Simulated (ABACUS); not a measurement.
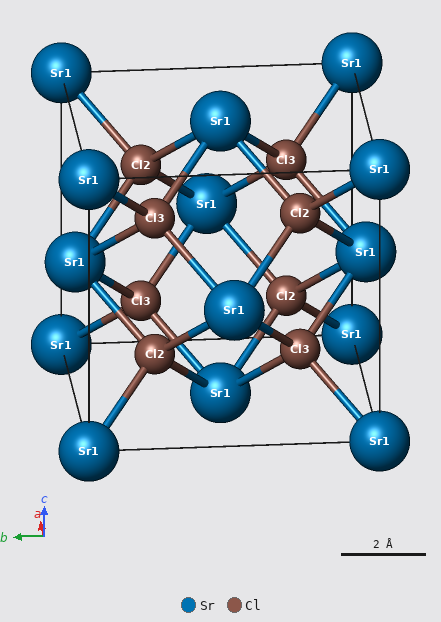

The structure (ball-and-stick view of the cell 4 times as large as that of the calculation, set on its symmetry axes, seen at an oblique angle; atoms are numbered from 1 in the order of the input). An atom can appear more than once, as a periodic image.

**Band-structure run of SrCl2 (part 1 of 2)**

System: SrCl2 (Fm-3m, 3 atoms in the cell).
Method: Kohn-Sham DFT of a periodic cell, LDA, GBRV ultrasoft 1.5 LDA, no spin polarisation (ABACUS 3.10.1).

The structure derives from an entry of the Crystallography Open Database. It belongs to a series of runs on one base structure; here: bands on the converged density.

The input
```
INPUT_PARAMETERS
suffix              SrCl2
calculation         nscf
basis_type          pw
pseudo_dir          ./
symmetry            -1
dft_functional      pz
ecutwfc             40.0
pseudo_rcut         10
nspin               1
nbands              22
ks_solver           dav
smearing_method     fd
smearing_sigma      0.00367493
scf_thr             1e-08
scf_nmax            100
mixing_type         broyden
mixing_beta         0.7
ecutrho             320.0
init_chg            file
pw_diag_thr         1e-07
out_band            1
kpar                4
```

File STRU
```
ATOMIC_SPECIES
Sr 87.6200 sr_lda_v1.uspp.F.UPF
Cl 35.4500 cl_lda_v1.4.uspp.F.UPF

LATTICE_CONSTANT
1.8897261246

LATTICE_VECTORS
-3.4883500000 0.0000000000 3.4883500000
0.0000000000 3.4883500000 3.4883500000
-3.4883500000 3.4883500000 0.0000000000

ATOMIC_POSITIONS
Direct

Sr
0.0
1
0.0000000000 0.0000000000 0.0000000000 1 1 1

Cl
0.0
2
0.2500000000 0.2500000000 0.2500000000 1 1 1
0.7500000000 0.7500000000 0.7500000000 1 1 1
```

File KPT
```
K_POINTS
12
Line
0.00000000 0.00000000 0.00000000 10 // G
0.50000000 0.00000000 0.50000000 10 // X
0.50000000 0.25000000 0.75000000 10 // W
0.37500000 0.37500000 0.75000000 10 // K
0.00000000 0.00000000 0.00000000 10 // G
0.50000000 0.50000000 0.50000000 10 // L
0.62500000 0.25000000 0.62500000 10 // U
0.50000000 0.25000000 0.75000000 10 // W
0.50000000 0.50000000 0.50000000 10 // L
0.37500000 0.37500000 0.75000000 1 // K
0.62500000 0.25000000 0.62500000 10 // U
0.50000000 0.00000000 0.50000000 1 // X
```

Machine: 4 threads of AMD EPYC (Zen 3), 192 GiB of memory available, shared host.

Launch command:
```bash
OMP_NUM_THREADS=1 mpirun -np 4 abacus > log
```

Log
```
ABACUS v3.10.1

               Atomic-orbital Based Ab-initio Computation at UStc

 ------------------------------------------------------------------------------------

 READING GENERAL INFORMATION
                           global_out_dir = OUT.SrCl2/
                           global_in_card = INPUT
                               pseudo_dir = ./
                              orbital_dir =
                                    DSIZE = 4
                                    GSIZE = 1

 READING UNITCELL INFORMATION
                                    ntype = 2
                  lattice constant (Bohr) = 1.88973
              lattice constant (Angstrom) = 1

 READING ATOM TYPE 1
                               atom label = Sr
                      L=0, number of zeta = 1
                      L=1, number of zeta = 1
                      L=2, number of zeta = 1
             number of atom for this type = 1

 READING ATOM TYPE 2
                               atom label = Cl
                      L=0, number of zeta = 1
                      L=1, number of zeta = 1
                      L=2, number of zeta = 1
             number of atom for this type = 2

                        TOTAL ATOM NUMBER = 3
DIRECT COORDINATES
    atom                   x                   y                   z     mag                  vx                  vy                  vz
taud_Sr1            0.0000000000        0.0000000000        0.0000000000  0.0000        0.0000000000        0.0000000000        0.0000000000
taud_Cl1            0.2500000000        0.2500000000        0.2500000000  0.0000        0.0000000000        0.0000000000        0.0000000000
taud_Cl2            0.7500000000        0.7500000000        0.7500000000  0.0000        0.0000000000        0.0000000000        0.0000000000

                          Volume (Bohr^3) = 572.91
                             Volume (A^3) = 84.8965

 Lattice vectors: (Cartesian coordinate: in unit of a_0)
             -3.48835                  +0            +3.48835
                   +0            +3.48835            +3.48835
             -3.48835            +3.48835                  +0
 Reciprocal vectors: (Cartesian coordinate: in unit of 2 pi/a_0)
            -0.143334           -0.143334           +0.143334
            +0.143334           +0.143334           +0.143334
            -0.143334           +0.143334           -0.143334
 The esolver type has been set to : ksdft_pw

                PAO radial cut off (Bohr) = 10

 Read in pseudopotential file is sr_lda_v1.uspp.F.UPF
                     pseudopotential type = US
          exchange-correlation functional = PZ
                 nonlocal core correction = 1
                        valence electrons = 10
                                     lmax = 2
                           number of zeta = 5
                     number of projectors = 6
                           L of projector = 0
                           L of projector = 0
                           L of projector = 1
                           L of projector = 1
                           L of projector = 2
                           L of projector = 2
                PAO radial cut off (Bohr) = 10

 Read in pseudopotential file is cl_lda_v1.4.uspp.F.UPF
                     pseudopotential type = US
          exchange-correlation functional = PZ
                 nonlocal core correction = 1
                        valence electrons = 7
                                     lmax = 2
                           number of zeta = 2
                     number of projectors = 6
                           L of projector = 0
                           L of projector = 0
                           L of projector = 1
                           L of projector = 1
                           L of projector = 2
                           L of projector = 2
     initial pseudo atomic orbital number = 21

 SETUP THE ELECTRONS NUMBER
            electron number of element Sr = 10
      total electron number of element Sr = 10
            electron number of element Cl = 7
      total electron number of element Cl = 14
            AUTOSET number of electrons:  = 24
                           occupied bands = 12
                                   NBANDS = 22
                                   NLOCAL = 27

%%%%%%%%%%%%%%%%%%%%%%%%%%%%%%%%%%%%%%%%%%%%%%%%%%%%%%%%%%%%%%%%%%%%%%%%%%%%%%%%%%%%%%%%%%%%%%%%%%%%%%%%%%
 Warning: the number of valence electrons in pseudopotential > 2 for Sr: [Kr] 5s2
 Pseudopotentials with additional electrons can yield (more) accurate outcomes, but may be less efficient.
 If you're confident that your chosen pseudopotential is appropriate, you can safely ignore this warning.
%%%%%%%%%%%%%%%%%%%%%%%%%%%%%%%%%%%%%%%%%%%%%%%%%%%%%%%%%%%%%%%%%%%%%%%%%%%%%%%%%%%%%%%%%%%%%%%%%%%%%%%%%%

 SETUP THE PLANE WAVE BASIS
 energy cutoff for charge/potential (unit:Ry) = 160
            fft grid for charge/potential = [ 40, 40, 40 ]
                        fft grid division = [ 1, 1, 1 ]
        big fft grid for charge/potential = [ 54, 54, 54 ]
                                     nbxx = 157464
                                     nrxx = 64000

 SETUP PLANE WAVES FOR CHARGE/POTENTIAL
                    number of plane waves = 19603
                         number of sticks = 955

 PARALLEL PW FOR CHARGE/POTENTIAL
     PROC   COLUMNS(POT)             PW
        1            955          19603
 --------------- sum -------------------
        1            955          19603
                            number of |g| = 237
                                  max |g| = 14.4635
                                  min |g| = 0

 energy cutoff for dense charge/potential (unit:Ry) = 320
      fft grid for dense charge/potential = [ 54, 54, 54 ]
                                     nrxx = 157464

 SETUP PLANE WAVES FOR dense CHARGE/POTENTIAL
                    number of plane waves = 55369
                         number of sticks = 1915

 PARALLEL PW FOR dense CHARGE/POTENTIAL
     PROC   COLUMNS(POT)             PW
        1           1915          55369
 --------------- sum -------------------
        1           1915          55369
                            number of |g| = 472
                                  max |g| = 28.9269
                                  min |g| = 0

----------- Double Check Mixing Parameters Begin ------------
mixing_type: broyden
mixing_beta: 0.7
mixing_gg0: 1
mixing_gg0_min: 0.1
mixing_ndim: 8
----------- Double Check Mixing Parameters End ------------

 SETUP K-POINTS
                                    nspin = 1
                                   nkstot = 102
K-POINTS DIRECT COORDINATES
 KPOINTS    DIRECT_X    DIRECT_Y    DIRECT_Z  WEIGHT
       1  0.00000000  0.00000000  0.00000000  1.0000
       2  0.05000000  0.00000000  0.05000000  1.0000
       3  0.10000000  0.00000000  0.10000000  1.0000
       4  0.15000000  0.00000000  0.15000000  1.0000
       5  0.20000000  0.00000000  0.20000000  1.0000
       6  0.25000000  0.00000000  0.25000000  1.0000
       7  0.30000000  0.00000000  0.30000000  1.0000
       8  0.35000000  0.00000000  0.35000000  1.0000
       9  0.40000000  0.00000000  0.40000000  1.0000
      10  0.45000000  0.00000000  0.45000000  1.0000
      11  0.50000000  0.00000000  0.50000000  1.0000
      12  0.50000000  0.02500000  0.52500000  1.0000
      13  0.50000000  0.05000000  0.55000000  1.0000
      14  0.50000000  0.07500000  0.57500000  1.0000
      15  0.50000000  0.10000000  0.60000000  1.0000
      16  0.50000000  0.12500000  0.62500000  1.0000
      17  0.50000000  0.15000000  0.65000000  1.0000
      18  0.50000000  0.17500000  0.67500000  1.0000
      19  0.50000000  0.20000000  0.70000000  1.0000
      20  0.50000000  0.22500000  0.72500000  1.0000
      21  0.50000000  0.25000000  0.75000000  1.0000
      22  0.48750000  0.26250000  0.75000000  1.0000
      23  0.47500000  0.27500000  0.75000000  1.0000
      24  0.46250000  0.28750000  0.75000000  1.0000
      25  0.45000000  0.30000000  0.75000000  1.0000
      26  0.43750000  0.31250000  0.75000000  1.0000
      27  0.42500000  0.32500000  0.75000000  1.0000
      28  0.41250000  0.33750000  0.75000000  1.0000
      29  0.40000000  0.35000000  0.75000000  1.0000
      30  0.38750000  0.36250000  0.75000000  1.0000
[... 72 further k points ...]

           k-point number in this process = 26
       minimum distributed K point number = 25

[... K-POINTS CARTESIAN COORDINATES: 26 rows ...]

[... K-POINTS DIRECT COORDINATES: 26 rows ...]

 SETUP PLANE WAVES FOR WAVE FUNCTIONS
     energy cutoff for wavefunc (unit:Ry) = 40
              fft grid for wave functions = [ 40, 40, 40 ]
                    number of plane waves = 3119
                         number of sticks = 283

 PARALLEL PW FOR WAVE FUNCTIONS
     PROC   COLUMNS(POT)             PW
        1            283           3119
 --------------- sum -------------------
        1            283           3119

 SETUP NONLOCAL PSEUDOPOTENTIALS IN PLANE WAVE BASIS
 Sr non-local projectors:
 projector 1 L=0
 projector 2 L=0
 projector 3 L=1
 projector 4 L=1
 projector 5 L=2
 projector 6 L=2
 Cl non-local projectors:
 projector 1 L=0
 projector 2 L=0
 projector 3 L=1
 projector 4 L=1
 projector 5 L=2
 projector 6 L=2
      TOTAL NUMBER OF NONLOCAL PROJECTORS = 54

 Init Non-Local PseudoPotential table :
 Init Non-Local-Pseudopotential done.

                                     npwx = 2468

 Make real space PAO into reciprocal space.
       max mesh points in Pseudopotential = 729
     dq(describe PAO in reciprocal space) = 0.01
                                    max q = 763
```

The ABACUS run behind this: 3 atoms in its input, one SCF iteration, on 4 MPI ranks of AMD EPYC 7R43 (Zen 3).
